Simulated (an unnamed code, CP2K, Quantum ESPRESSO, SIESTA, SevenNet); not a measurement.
# Structure and levels of amorphous ZrO2 at 5.04 g/cm³ (84 atoms) across programs

What does relaxation change in amorphous ZrO2 at 5.04 g/cm³ (84 atoms), and how far do other programs agree with plane waves on the relaxed cell?

All numbers are calculated, not measured.

**1. The structure**

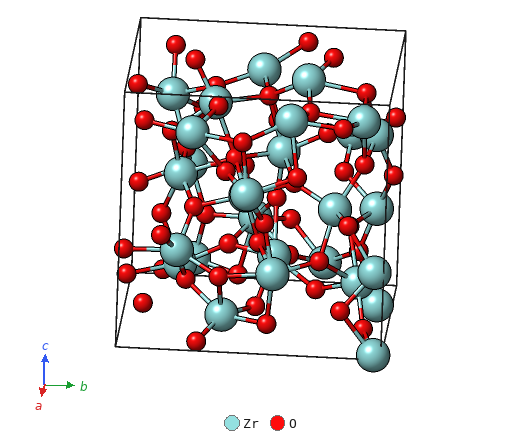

The cell (zirconium light teal, oxygen red). Bonds to atoms that aren't drawn are left out. Some periodic images of atoms are drawn too.

The cell holds 84 atoms (28 Zr and 56 O), with edges of 10.43, 10.43 and 10.43 Å. Recipe: 84 atoms (28 Zr, 56 O) placed at random at 5.04 g/cm³, melted at 5000 K for 10 ps at fixed volume with the Morse and Coulomb pair potential with partial charges (Pedone, Malavasi, Menziani, Cormack and Segre, J. Phys. Chem. B 110, 11780 (2006)). Quenched from 5000 K to 300 K at 50 K/ps and fixed volume, held 5 ps, then minimised at fixed cell. Then the atoms were relaxed with SevenNet 0 in the fixed cell. Then the atoms were relaxed with CP2K double zeta, PBE.

**2. The relaxation**

CP2K double zeta (DZVP-MOLOPT-SR, GTH-PBE potentials, 480 Ry; k-points Γ) took 25 geometry steps and reached its thresholds. It started from the geometry that SevenNet 0 had relaxed.

```
                                 before           after
      energy (meV/atom)               0            -4.2
Zr-O bonds under 2.82 Å  173 at 2.165 Å  171 at 2.154 Å
```

Atoms moved by 0.05 Å r.m.s. and 0.11 Å at most, with the common shift taken off.

**3. Local order after relaxation**

Density 5.04 g/cm³, 13.52 Å³ an atom.

Pair distribution functions g(r), in bins of 0.2 Å:

```
r (Å)  total   O-O  O-Zr  Zr-Zr
 1.80   0.04  0.00  0.08   0.00
 2.00   2.09  0.00  4.70   0.00
 2.20   2.20  0.00  4.95   0.00
 2.40   0.42  0.14  0.80   0.00
 2.60   0.76  1.50  0.22   0.00
 2.80   1.17  2.59  0.03   0.00
 3.00   1.06  2.28  0.06   0.12
 3.20   1.02  1.71  0.28   1.22
 3.40   0.88  0.92  0.43   2.50
 3.60   0.76  0.67  0.57   1.83
 3.80   0.95  0.46  0.96   2.88
 4.00   1.20  0.98  1.33   1.59
 4.20   1.09  0.88  1.27   1.19
 4.40   0.89  0.54  1.35   0.42
 4.60   1.09  0.64  1.71   0.43
 4.80   1.06  0.86  1.39   0.60
 5.00   0.86  0.97  0.83   0.60
```

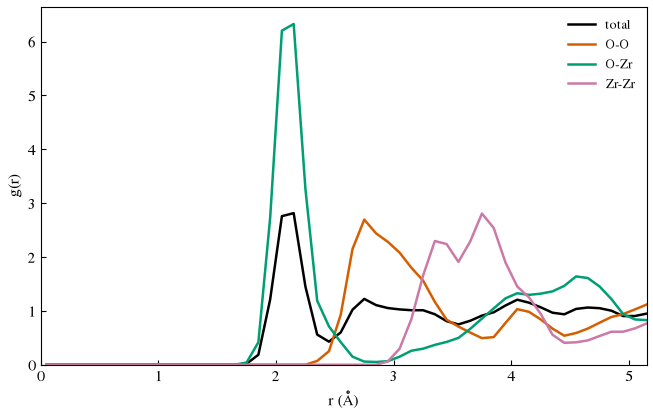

Pair distribution functions, lightly smoothed.

Bonds by pair of elements; cutoffs follow the first minimum of g(r), held within bounds set by covalent radii, and pairs that aren't listed don't count as bonded:

```
pair A-B  cutoff (Å)  bonds  mean length (Å)  spread (Å)  shortest (Å)  B about A  A about B
    O-Zr        2.82    171             2.15       0.135          1.87       3.05       6.11
```

How many atoms have how many bonded neighbours:

```
element  mean  2   3  4  5   6  7
      O  3.05  3  47  6  0   0  0
     Zr  6.11  0   0  1  2  18  7
```

Bond angles, per cent of each kind in bins of 5°:

```
angle (°)  O-Zr-O  Zr-O-Zr
    65–70     2.5      0.0
    70–75    11.3      0.0
    75–80    12.6      0.0
    80–85     8.8      0.6
    85–90     8.3      1.1
    90–95     9.3      8.3
   95–100     7.4     12.2
  100–105     5.6     13.3
  105–110     3.8     10.6
  110–115     2.3      5.6
  115–120     1.8      6.1
  120–125     2.0      7.2
  125–130     2.5      5.6
  130–135     2.0     10.0
  135–140     1.6      8.9
  140–145     2.5      3.9
  145–150     3.6      2.2
  150–155     3.2      1.7
  155–160     2.9      1.1
  160–165     2.0      0.6
  165–170     2.5      1.1
  170–175     0.9      0.0
  175–180     0.5      0.0
```

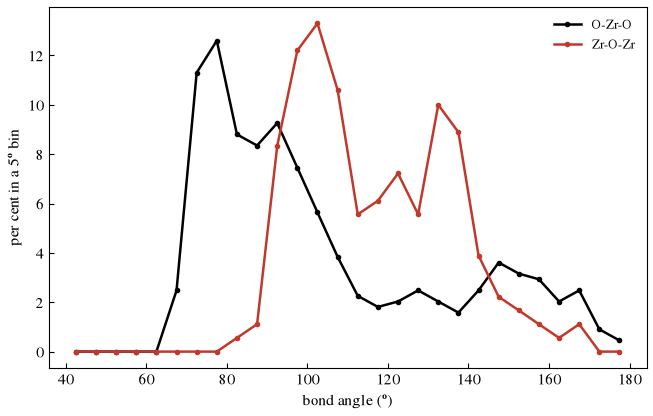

Distributions of the most common bond angles.

Bond angles (no mean is given where the spread exceeds 20°):

```
  angle  count  mean (°)  spread (°)
 O-Zr-O    443         -           -
Zr-O-Zr    180       117        18.4
```

Bond length by coordination (bonds to H left out):

```
element  coordination  atoms  mean bond length (Å)
      O             2      3                  1.99
      O             3     47                  2.14
      O             4      6                  2.26
     Zr             4      1                  2.01
     Zr             5      2                  2.09
     Zr             6     18                  2.14
     Zr             7      7                  2.21
```

First main peaks of g(r), for some of the pairs, lie near 2.8 Å (O-O) and 2.1 Å (O-Zr). By these cutoffs 84 % of O atoms have 3 and 64 % of Zr atoms have 6 bonded neighbours. Bonds at O atoms with 2 neighbours average 1.99 Å, against 2.26 Å at those with 4.

**4. The plane-wave reference**

Quantum ESPRESSO 7.5: Kohn-Sham DFT, PBE, SSSP efficiency 1.3.0 pseudopotentials, plane waves. Its input for the relaxed cell:

```
&control
  calculation = 'scf'
  pseudo_dir = './pseudo'
  outdir = './tmp'
  disk_io = 'none'
  tprnfor = .true.
  tstress = .true.
/
&system
  ibrav = 0
  nat = 84
  ntyp = 2
  ecutwfc = 60
  ecutrho = 480
  nosym = .true.
  occupations = 'smearing'
  smearing = 'fd'
  degauss = 0.003675
/
&electrons
  conv_thr = 4.2e-07
  electron_maxstep = 100
  mixing_beta = 0.4
  mixing_mode = 'plain'
  diagonalization = 'david'
/
ATOMIC_SPECIES
Zr 91.224 Zr.upf
O 15.999 O.upf
CELL_PARAMETERS angstrom
10.43370 0.00000 0.00000
0.00000 10.43370 0.00000
0.00000 0.00000 10.43370
ATOMIC_POSITIONS crystal
Zr 0.09168 0.23768 0.09534
Zr 0.86113 0.57422 0.27509
Zr 0.99148 0.47384 0.62056
[... 79 atom lines left out ...]
O 0.41136 0.99484 0.55291
O 0.26298 0.13093 0.09585
K_POINTS gamma
```

The job ended after 2.5 min (8 MPI ranks of Intel Xeon 6975P-C (Granite Rapids), shared host; peak memory 4.3 GiB; 20 min of CPU time).

**5. All levels at this geometry**

CPU times are from a shared host and are rough.

| level | basis or training data | k-points | own r.m.s. force (meV/Å) | difference from the reference (meV/Å) | pressure (GPa) | Kohn-Sham gap (eV) | CPU time | memory (GiB) |
| --- | --- | --- | --- | --- | --- | --- | --- | --- |
| QE, PBE | plane waves, SSSP efficiency, 60/480 Ry | Γ | 56 | - | -2.28 | 3.60 | 20 min | 4.3 |
| CP2K triple zeta, PBE | TZV2P-UZH, GTH-PBE potentials, 600 Ry | Γ | 77 | 51 | -0.22 | 3.66 | - | - |
| SIESTA DZP, PBE | DZP orbitals, shift 0.01 Ry, mesh 400 Ry | Γ | 162 | 157 | 0.38 | 3.38 | - | - |
| SevenNet 0 | trained on PBE(+U) plane-wave data | - | 154 | 148 | 1.83 | - | - | - |

The gap is the spacing of the highest filled and lowest empty Kohn-Sham level on the mesh; a dash marks partly filled levels, a spacing under 0.15 eV or a method without such levels.

**6. Outcome**

Relaxation in the fixed cell lowers the energy by 4 meV/atom at its own level and moves atoms by up to 0.11 Å. By the cutoffs of the final cell 0 bonds formed and 2 were lost, leaving 171. The reference finds an r.m.s. force of 56 meV/Å there and a pressure of -2.28 GPa, at a geometry that CP2K double zeta made.

Forces differ from the reference's by 51 meV/Å (CP2K triple zeta, PBE), 148 meV/Å (SevenNet 0) and 157 meV/Å (SIESTA DZP, PBE). CP2K double zeta is at its own minimum here, so the reference's force is itself a measure of how the two differ. Pressures lie +4.1 GPa (SevenNet 0), +2.1 GPa (CP2K triple zeta, PBE) and +2.7 GPa (SIESTA DZP, PBE) from the reference's. The highest filled and lowest empty levels lie 3.60 eV apart in the reference, against 3.66 eV in CP2K triple zeta, PBE and 3.38 eV in SIESTA DZP, PBE. By these cutoffs 84 % of O atoms have 3 and 64 % of Zr atoms have 6 bonded neighbours.

Caveats: The density was set by the recipe and held. One sample of a disordered cell; defect or tail levels can set the gap. Gaps are read on the mesh, which holds the band edges only if they fold onto it, and semilocal functionals tend to put them under measured ones. The quench rate of 50 K/ps is many orders above laboratory rates, so the cell is likely richer in defects and strain than a real sample. The reference samples only Γ, in a cell whose shortest periodic width is 10 Å. The plane-wave runs aren't exact: their cutoffs and mesh weren't converged further here. SIESTA's automatically made basis is far from complete, and its potentials were converted by us (checked for H, C, O, Si, Ge and Ca alone). Where levels are smeared, the DFT runs use Fermi–Dirac occupations at 580 K (0.05 eV), and energies are free energies.

[Logs are printed without paths, hosts, clocks, repeated set-up lines and the standing remarks that a program may print on its own settings, such as how far it seeks lower states.]

[Hosts, paths, dates, database ids (printed as entryN), source tags and the programs' standing remarks are cut or masked in the printed files.]
